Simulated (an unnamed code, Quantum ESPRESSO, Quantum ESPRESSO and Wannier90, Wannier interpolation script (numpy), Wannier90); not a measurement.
# MnGa: intrinsic Hall effects

Aim: the intrinsic anomalous Hall and Nernst conductivities of MnGa, and how far they are converged.

Program: Quantum ESPRESSO and Wannier90. Level of theory: PBE, plane waves, spinors with spin–orbit coupling; Wannier interpolation. Results are calculated unless marked as measured.

### 1. The structure

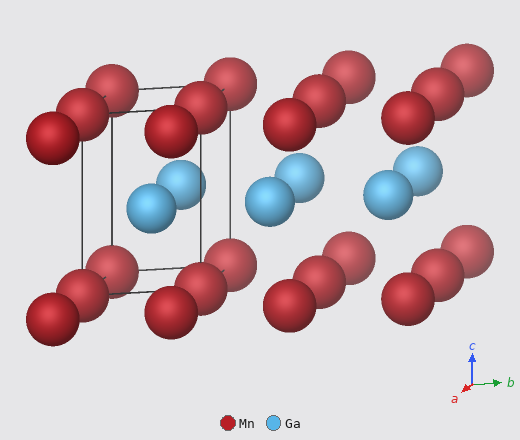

The starting structure, seen slightly off an axis (manganese red, gallium blue). 2×3×1 cells are drawn. Some periodic images of atoms are drawn too.

Coordinates:

```cif
data_structure
_symmetry_space_group_name_H-M 'P-6m2'
_symmetry_Int_Tables_number 187
_cell_length_a 2.7474
_cell_length_b 2.7474
_cell_length_c 4.1188
_cell_angle_alpha 90.000
_cell_angle_beta 90.000
_cell_angle_gamma 120.000
_cell_volume 26.92
loop_
_atom_site_label
_atom_site_type_symbol
_atom_site_symmetry_multiplicity
_atom_site_Wyckoff_symbol
_atom_site_fract_x
_atom_site_fract_y
_atom_site_fract_z
_atom_site_occupancy
Mn1 Mn 1 a 0.00000 0.00000 0.00000 1
Ga1 Ga 1 d 0.33333 0.66667 0.50000 1
```

The cell is taken from the Materials Project. The cell comes from a database of computed structures and need not be a phase that has been made.

### 2. The state with spin–orbit coupling

Anomalous and spin Hall currents need spin–orbit coupling here, so the states are spinors from the start. The run fixes the density and the energy scale for the windows of the Wannier step. With the coupling on, the direction of the moments lowers the symmetry and decides which components may be finite.

Starting order: parallel moments, majority spin along (0.00, 0.00, 1.00).

The input, scf.in:

```
&control
  calculation = 'scf', prefix = 'w', outdir = './tmp', pseudo_dir = './pseudo'
/
&system
  ibrav = 0, nat = 2, ntyp = 2
  ecutwfc = 82
  occupations = 'smearing', smearing = 'fd', degauss = 0.003675
  nbnd = 47
  noncolin = .true., lspinorb = .true.
  starting_magnetization(1) = 0.350, angle1(1) = 0.0000, angle2(1) = 0.0000
/
&electrons
  conv_thr = 1e-09, mixing_beta = 0.4, mixing_mode = 'plain', electron_maxstep = 100
/
CELL_PARAMETERS angstrom
 2.74740430 0.00000000 0.00000000
 -1.37370215 2.37932191 0.00000000
 0.00000000 0.00000000 4.11883800
ATOMIC_SPECIES
 Mn 1.0 Mn.upf
 Ga 1.0 Ga.upf
ATOMIC_POSITIONS crystal
 Mn 0.00000000 0.00000000 0.00000000
 Ga 0.33333333 0.66666667 0.50000000
K_POINTS automatic
 9 9 5 0 0 0
```

Run with:

```bash
$ OMP_NUM_THREADS=1 mpirun -n 2 pw.x -nk 2 -in scf.in > scf.out
```

What it wrote:

```text
[excerpt: banner, timings and solver notes left out]
Program PWSCF v.7.5 starts
     bravais-lattice index     =            0
     lattice parameter (alat)  =       5.1918  a.u.
     unit-cell volume          =     181.6967 (a.u.)^3
     number of atoms/cell      =            2
     number of atomic types    =            2
     number of electrons       =        28.00
     number of Kohn-Sham states=           47
     kinetic-energy cutoff     =      82.0000  Ry
     charge density cutoff     =     328.0000  Ry
     scf convergence threshold =      1.0E-09
     mixing beta               =       0.4000
     number of iterations used =            8  plain     mixing
     Exchange-correlation= PBE
                           (   1   4   3   4   0   0   0)
     Noncollinear calculation with spin-orbit
     celldm(1)=   5.191842  celldm(2)=   0.000000  celldm(3)=   0.000000
     celldm(4)=   0.000000  celldm(5)=   0.000000  celldm(6)=   0.000000
     crystal axes: (cart. coord. in units of alat)
               a(1) = (   1.000000   0.000000   0.000000 )
               a(2) = (  -0.500000   0.866025   0.000000 )
               a(3) = (   0.000000   0.000000   1.499174 )
     reciprocal axes: (cart. coord. in units 2 pi/alat)
               b(1) = (  1.000000  0.577350 -0.000000 )
               b(2) = (  0.000000  1.154701  0.000000 )
               b(3) = (  0.000000 -0.000000  0.667034 )
     PseudoPot. # 1 for Mn read from file:
     ./pseudo/Mn.upf
     Pseudo is Norm-conserving + core correction, Zval = 15.0
     Generated using ONCVPSP code by D. R. Hamann
     PseudoPot. # 2 for Ga read from file:
     ./pseudo/Ga.upf
     Pseudo is Norm-conserving + core correction, Zval = 13.0
     Generated using ONCVPSP code by D. R. Hamann
     atomic species   valence    mass     pseudopotential
     Mn               15.00     1.00000     Mn( 1.00)
     Ga               13.00     1.00000     Ga( 1.00)
     12 Sym. Ops. (no inversion) found
   Cartesian axes
     site n.     atom                  positions (alat units)
         1        Mn     tau(   1) = (   0.0000000   0.0000000   0.0000000  )
         2        Ga     tau(   2) = (  -0.0000000   0.5773503   0.7495872  )
     number of k points=    57  Fermi-Dirac smearing, width (Ry)=  0.0037
                       cart. coord. in units 2pi/alat
        k(    1) = (   0.0000000   0.0000000   0.0000000), wk =   0.0024691
        k(    2) = (   0.0000000   0.0000000   0.1334068), wk =   0.0049383
[... cut ...]
   -64.0312 -61.7729 -33.4297 -33.0820 -32.4722 -30.8156 -30.2918 -30.1460
     0.9396   0.9473   0.9736   0.9851   1.3678   1.3753   1.4056   1.4315
     1.4777   1.5059  12.1934  12.5195  12.6499  13.0572  13.1885  13.2101
    13.5444  13.8517  15.0438  15.9875  16.2062  16.3129  17.5636  17.6015
    17.7049  18.9778  23.5991  24.4018  24.4858  24.9258  24.9839  25.4446
    25.6446  26.1466  27.0009  27.5081  28.2041  28.7721  41.0704
          k =-0.3333 0.5774-0.1334 (  2259 PWs)   bands (ev):
   -64.0312 -61.7729 -33.4296 -33.0823 -32.4722 -30.8157 -30.2922 -30.1458
     0.9413   0.9485   0.9786   0.9792   1.3718   1.3800   1.3975   1.4323
     1.4839   1.5080  12.0592  12.5640  12.7933  13.0535  13.2683  13.5127
    13.5883  13.9309  14.7753  15.7209  16.6762  16.6906  17.1082  18.1237
    18.1774  18.4129  21.7302  22.7102  23.1098  23.1535  23.7132  23.7937
    28.0738  28.4320  29.4675  29.7762  30.6126  31.1502  40.8105
          k =-0.3333 0.5774-0.2668 (  2277 PWs)   bands (ev):
   -64.0312 -61.7729 -33.4295 -33.0828 -32.4722 -30.8158 -30.2928 -30.1456
     0.9425   0.9521   0.9682   0.9884   1.3785   1.3842   1.3876   1.4336
     1.4939   1.5115  11.8837  12.4822  12.6539  13.3362  13.4571  13.9886
    14.1834  14.3942  14.5770  15.4489  15.7527  17.0416  17.6038  17.6595
    19.0867  19.2208  19.7656  20.9260  21.2579  22.1066  22.1272  22.8269
    31.5496  31.7232  33.2818  33.4141  34.5355  35.0907  37.3528
     the Fermi energy is    15.9115 ev
!    total energy              =    -370.73229955 Ry
     estimated scf accuracy    <          7.9E-11 Ry
     smearing contrib. (-TS)   =      -0.00105086 Ry
     internal energy E=F+TS    =    -370.73124869 Ry
     The total energy is F=E-TS. E is the sum of the following terms:
     one-electron contribution =    -126.66871706 Ry
     hartree contribution      =      86.62971039 Ry
     xc contribution           =     -78.52230565 Ry
     ewald contribution        =    -252.16993636 Ry
     total magnetization       =    -0.00     0.00     2.09 Bohr mag/cell
     absolute magnetization    =     2.43 Bohr mag/cell
     convergence has been achieved in  18 iterations
     XML data file, charge density, pseudopotentials, collected wavefunctions
     Called by init_run:
     Called by electrons:
     Called by c_bands:
     Called by *egterg:
     Called by h_psi:
                                        0.00s GPU  (    2086 calls)
     General routines
     Parallel routines
=------------------------------------------------------------------------------=
   JOB DONE.
=------------------------------------------------------------------------------=
=------------------------------------------------------------------------------=
   JOB DONE.
=------------------------------------------------------------------------------=
```

Elapsed: 2.9 min, on 2 MPI ranks of Arm Neoverse V1, shared host.

This step gave:

| Property | Result |
| --- | --- |
| Fermi energy | 15.91 eV |
| magnetization | 0, 0, 2.09 μB |
| absolute magnetization | 2.43 μB |

Spin moment in the sphere by atom:

| atom | x (μB) | y (μB) | z (μB) | size |
| --- | --- | --- | --- | --- |
| Mn1 | 0.00 | 0.00 | 2.20 | 2.20 |
| Ga2 | 0.00 | 0.00 | -0.09 | 0.09 |

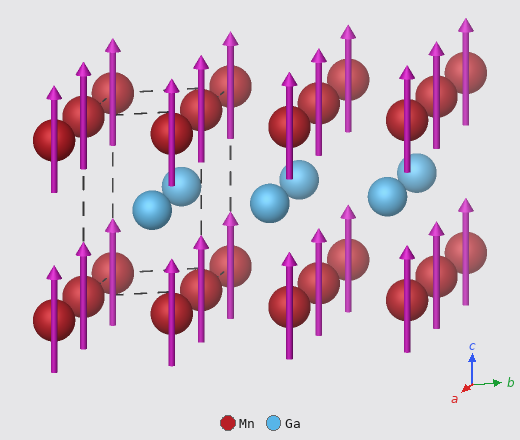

Spin moment in the sphere as arrows, the longest 2.20 μB. 2×3×1 cells are drawn. Some periodic images of atoms are drawn too.

The run ends ferromagnetic, in the typed pattern.

### 3. States along a path

A path that lies mostly off the mesh serves as the test of the interpolation.

The input, bands.in:

```
&control
  calculation = 'bands', prefix = 'w', outdir = './tmp', pseudo_dir = './pseudo', verbosity = 'low'
/
&system
  ibrav = 0, nat = 2, ntyp = 2
  ecutwfc = 82
  occupations = 'smearing', smearing = 'fd', degauss = 0.003675
  nbnd = 47
  noncolin = .true., lspinorb = .true.
  starting_magnetization(1) = 0.350, angle1(1) = 0.0000, angle2(1) = 0.0000
/
&electrons
  conv_thr = 1e-09, mixing_beta = 0.4, mixing_mode = 'plain', electron_maxstep = 100, diago_full_acc = .true.
/
CELL_PARAMETERS angstrom
 2.74740430 0.00000000 0.00000000
 -1.37370215 2.37932191 0.00000000
 0.00000000 0.00000000 4.11883800
ATOMIC_SPECIES
 Mn 1.0 Mn.upf
 Ga 1.0 Ga.upf
ATOMIC_POSITIONS crystal
 Mn 0.00000000 0.00000000 0.00000000
 Ga 0.33333333 0.66666667 0.50000000
K_POINTS crystal_b
6
 0.00000000 0.00000000 0.00000000 10
 0.50000000 -0.00000000 0.00000000 10
 0.33333333 0.33333333 0.00000000 10
 0.00000000 0.00000000 0.00000000 10
 0.00000000 0.00000000 0.50000000 10
 0.50000000 -0.00000000 0.50000000 10
```

Run with:

```bash
$ OMP_NUM_THREADS=1 mpirun -n 2 pw.x -nk 2 -in bands.in > bands.out
```

What it wrote:

```text
[excerpt: banner, timings and solver notes left out]
[banner, memory and clock lines left out]
     bravais-lattice index     =            0
     lattice parameter (alat)  =       5.1918  a.u.
     unit-cell volume          =     181.6967 (a.u.)^3
     number of atoms/cell      =            2
     number of atomic types    =            2
     number of electrons       =        28.00
     number of Kohn-Sham states=           47
     kinetic-energy cutoff     =      82.0000  Ry
     charge density cutoff     =     328.0000  Ry
     Exchange-correlation= PBE
[...]
k = 0.5000 0.2887 0.3335 (  2272 PWs)   bands (ev):
   -64.0347 -61.7766 -33.4199 -33.0853 -32.4513 -30.8108 -30.2961 -30.1166
     0.7921   0.8205   0.9459   0.9567   1.3637   1.3728   1.4822   1.5042
     1.6030   1.6201  10.6536  11.1901  12.4315  12.4579  12.5098  13.5784
    14.5410  14.6621  15.6070  15.6178  16.1302  16.5726  16.9487  17.0721
    18.3697  18.8713  20.4604  21.6580  25.4633  25.6479  27.9273  28.0837
    29.5193  29.9079  30.5980  30.6074  33.1479  33.3110  33.6338
     XML data file, pseudopotentials, collected wavefunctions
                                        0.00s GPU  (    1244 calls)
                                        0.00s GPU  (    1244 calls)
```

It took 70 s on 2 MPI ranks; 2.3 min of CPU time.

### 4. Non-self-consistent run

This interface needs every point of a uniform mesh, without symmetry, and many empty states for the outer window.

The input, nscf.in:

```
&control
  calculation = 'nscf', prefix = 'w', outdir = './tmp', pseudo_dir = './pseudo', verbosity = 'low'
/
&system
  ibrav = 0, nat = 2, ntyp = 2
  ecutwfc = 82
  occupations = 'smearing', smearing = 'fd', degauss = 0.003675
  nbnd = 72
  noncolin = .true., lspinorb = .true.
  starting_magnetization(1) = 0.350, angle1(1) = 0.0000, angle2(1) = 0.0000
  nosym = .true., noinv = .true.
/
&electrons
  conv_thr = 1e-09, mixing_beta = 0.4, mixing_mode = 'plain', electron_maxstep = 100, diago_full_acc = .true.
/
CELL_PARAMETERS angstrom
 2.74740430 0.00000000 0.00000000
 -1.37370215 2.37932191 0.00000000
 0.00000000 0.00000000 4.11883800
ATOMIC_SPECIES
 Mn 1.0 Mn.upf
 Ga 1.0 Ga.upf
ATOMIC_POSITIONS crystal
 Mn 0.00000000 0.00000000 0.00000000
 Ga 0.33333333 0.66666667 0.50000000
K_POINTS crystal
144
 0.0000000000 0.0000000000 0.0000000000 0.00694444
 0.0000000000 0.0000000000 0.2500000000 0.00694444
 0.0000000000 0.0000000000 0.5000000000 0.00694444
 ... (the rest of the uniform mesh)
```

Run with:

```bash
$ OMP_NUM_THREADS=1 mpirun -n 2 pw.x -nk 2 -in nscf.in > nscf.out
```

What it wrote:

```text
[excerpt: banner, timings and solver notes left out]
[banner, memory and clock lines left out]
     bravais-lattice index     =            0
     lattice parameter (alat)  =       5.1918  a.u.
     unit-cell volume          =     181.6967 (a.u.)^3
     number of atoms/cell      =            2
     number of atomic types    =            2
     number of electrons       =        28.00
     number of Kohn-Sham states=           72
     kinetic-energy cutoff     =      82.0000  Ry
     charge density cutoff     =     328.0000  Ry
[...]
new r_m :   0.3903 (alat units)  2.0263 (a.u.) for type    2
     The potential is recalculated from file :
     ./tmp/w.save/charge-density
     Starting wfcs are   38 randomized atomic wfcs +   34 random wfcs
     Band Structure Calculation
     End of band structure calculation
     Number of k-points >= 100: set verbosity='high' to print the bands.
     the Fermi energy is    15.9741 ev
     (compare with:    15.9115 eV, computed in scf)
     XML data file, pseudopotentials, collected wavefunctions
                                        0.00s GPU  (    2437 calls)
                                        0.00s GPU  (    2437 calls)
```

It took 5.2 min on 2 MPI ranks.

### 5. The interface to Wannier90

Overlaps between neighbouring points give spreads and the position operator; the spin matrices serve the spin current.

The input, pw2wan.in:

```
&inputpp
  outdir = './tmp', prefix = 'w', seedname = 'w'
  write_mmn = .true., write_amn = .true., write_spn = .true., spn_formatted = .true.
/
```

Run with:

```bash
$ OMP_NUM_THREADS=1 mpirun -n 2 pw2wannier90.x -in pw2wan.in > pw2wannier90.out
```

What it wrote:

```text
[excerpt: banner, timings and solver notes left out]
[banner, memory and clock lines left out]
     Reading nscf_save data
     ./tmp/w.save/
     IMPORTANT: XC functional enforced from input :
     Exchange-correlation= PBE
                           (   1   4   3   4   0   0   0)
     Any further DFT definition will be discarded
     Please, verify this is what you really want
     Reading collected, re-writing distributed wavefunctions
      Spin CASE ( non-collinear )
  Wannier mode is: standalone
  -----------------
  *** Reading nnkp
  -----------------
[...]
0.000000    0.000000    0.000000  1  1  1    1.000000
[... cut ...]
  *** Compute  A projections
  Number of local k points =      144
  AMN calculated
  ---------------
  *** Compute  M
  ---------------
  Number of local k points =      144
  MMN calculated
  ------------------
  *** Compute  Spin
  ------------------
  Number of local k points =      144
  SPIN calculated
  *** Orbital terms are not computed
  *** SHC terms are not computed
  ----------------
  *** Write bands
  ----------------
  *** Plot info is not printed
  *** Parity info is not printed
  ------------
  *** Stop pp
  ------------
     Internal routines:
     Internal routines:
```

Wall time 71 s (2 MPI ranks); 2.4 min of CPU time.

### 6. A variant

This run tests a mistake that is easy to make.

The input, w.win:

```
num_wann = 26
num_bands = 54
exclude_bands = 1-18
dis_win_max = 45.59
dis_froz_max = 18.91
dis_num_iter = 100
dis_conv_tol = 1e-7
dis_mix_ratio = 0.8
num_iter = 0
conv_tol = 1e-6
conv_window = 4
num_print_cycles = 50
guiding_centres = true
spinors = true
spn_formatted = true
write_u_matrices = true
spinor = true
begin projections
f=0.000000,0.000000,0.000000:s;p;d
f=0.333333,0.666667,0.500000:s;p
end projections
begin unit_cell_cart
ang
 2.74740430 0.00000000 0.00000000
 -1.37370215 2.37932191 0.00000000
 0.00000000 0.00000000 4.11883800
end unit_cell_cart
begin atoms_frac
Mn 0.00000000 0.00000000 0.00000000
Ga 0.33333333 0.66666667 0.50000000
end atoms_frac
mp_grid = 6 6 4
begin kpoints
 0.0000000000 0.0000000000 0.0000000000
 0.0000000000 0.0000000000 0.2500000000
 0.0000000000 0.0000000000 0.5000000000
 ... (the rest of the uniform mesh)
end kpoints
```

Run with:

```bash
$ OMP_NUM_THREADS=1 wannier90.x w > wannier90_bad.out
```

What it wrote:

```text
[excerpt: banners, tables of k-points and intermediate centres left out]
The following section of file w.win contained unrecognised keywords
 spinor = true
 Exiting.......
 Unrecognised keyword(s) in input file, see also output file
 (rank: 0)
```

The program refused the input before any cycle.

The program's message: “Unrecognised keyword(s) in input file, see also output file”

A key was misspelt on purpose.

Wannier90 stops at any keyword that it doesn't know. The line has to be spelt as in its list of keywords or removed.

### 7. Wannier90

The subspace is chosen for smoothness across the zone with the frozen states kept; with no localisation steps the functions are the projections of the trial orbitals on that subspace.

w.win: that of step 6 with these lines changed.

```diff
@@ -16,3 +16,2 @@
 write_u_matrices = true
-spinor = true
 begin projections
```

Run with:

```bash
$ OMP_NUM_THREADS=1 mpirun -n 2 wannier90.x w > wannier90.out
```

What it wrote:

```text
[excerpt: banners, tables of k-points and intermediate centres left out]
                                    SYSTEM
                                    ------
                              Lattice Vectors (Ang)
                    a_1     2.747404   0.000000   0.000000
                    a_2    -1.373702   2.379322   0.000000
                    a_3     0.000000   0.000000   4.118838
                   Unit Cell Volume:      26.92468  (Ang^3)
                        Reciprocal-Space Vectors (Ang^-1)
                    b_1     2.286953   1.320373  -0.000000
                    b_2     0.000000   2.640746   0.000000
                    b_3     0.000000  -0.000000   1.525475
 *----------------------------------------------------------------------------*
 |   Site       Fractional Coordinate          Cartesian Coordinate (Ang)     |
 +----------------------------------------------------------------------------+
 | mn   1   0.00000   0.00000   0.00000   |    0.00000   0.00000   0.00000    |
 | ga   1   0.33333   0.66667   0.50000   |   -0.00000   1.58621   2.05942    |
 *----------------------------------------------------------------------------*
                                ------------
                                K-POINT GRID
[... cut ...]
  WF centre and spread    8  (  0.000001,  0.205499, -0.000000 )     2.88204420
  WF centre and spread    9  ( -0.000000,  0.000000, -0.000000 )     0.61125075
  WF centre and spread   10  ( -0.000000,  0.000000,  0.000000 )     0.65627419
  WF centre and spread   11  ( -0.000000,  0.002413,  0.000000 )     0.59922014
  WF centre and spread   12  ( -0.000000,  0.012127, -0.000000 )     0.67953765
  WF centre and spread   13  ( -0.000000, -0.002438,  0.000000 )     0.59922088
  WF centre and spread   14  ( -0.000000, -0.012256, -0.000000 )     0.67953987
  WF centre and spread   15  (  0.000000,  0.000442, -0.000000 )     0.59813650
  WF centre and spread   16  (  0.000000,  0.000888,  0.000000 )     0.63844982
  WF centre and spread   17  (  0.000000, -0.000443, -0.000000 )     0.59813655
  WF centre and spread   18  ( -0.000000, -0.000889,  0.000000 )     0.63844988
  WF centre and spread   19  ( -0.000014,  1.586223,  2.059419 )     1.61855786
  WF centre and spread   20  ( -0.000014,  1.586223,  2.059419 )     1.57768699
  WF centre and spread   21  ( -0.000001,  1.586215,  2.059419 )     1.91472596
  WF centre and spread   22  ( -0.000001,  1.586215,  2.059419 )     1.86738528
  WF centre and spread   23  (  0.000013,  1.524769,  2.059419 )     1.72460166
  WF centre and spread   24  (  0.000013,  1.546838,  2.059419 )     1.70404969
  WF centre and spread   25  ( -0.000001,  1.650233,  2.059419 )     1.72467314
  WF centre and spread   26  ( -0.000001,  1.627193,  2.059419 )     1.70408101
  Sum of centres and spreads (  0.000001, 12.724366, 16.475352 )    40.66437198
         Spreads (Ang^2)       Omega I      =    22.983253497
        ================       Omega D      =     0.460112999
                               Omega OD     =    17.221005546
    Final Spread (Ang^2)       Omega Total  =    40.664372041
 Writing checkpoint file w.chk... done
 *---------------------------------------------------------------------------*
 |                               PLOTTING                                    |
 *---------------------------------------------------------------------------*
 *===========================================================================*
 *===========================================================================*
 All done: wannier90 exiting
```

Hardware: 2 MPI ranks.

Wannier90's subspace iteration was stopped at its cap, which is common practice; the check of the interpolation is the first test of the model.

Numbers from this step:

```
gauge-invariant spread : 22.98 Å²
diagonal spread        : 0.4601 Å²
off-diagonal spread    : 17.22 Å²
total spread           : 40.66 Å²
```

(Continued in part 2 of 3.)

[Logs and program files are shortened in this print: banners, set-up blocks, solver, clock and traceback lines can be left out without a mark of their own.]

[Logs are printed without paths, hosts, clocks, repeated set-up lines and the standing remarks that a program may print on its own settings, such as how far it seeks lower states.]

[Hosts, paths, dates, database ids (printed as entryN), source tags and the programs' standing remarks are cut or masked in the printed files.]

[Where a cell is said to come from a database of computed structures, the database is the Materials Project.]

[Lattice constants of own cells that a recipe calls measured were typed without a cited source.]
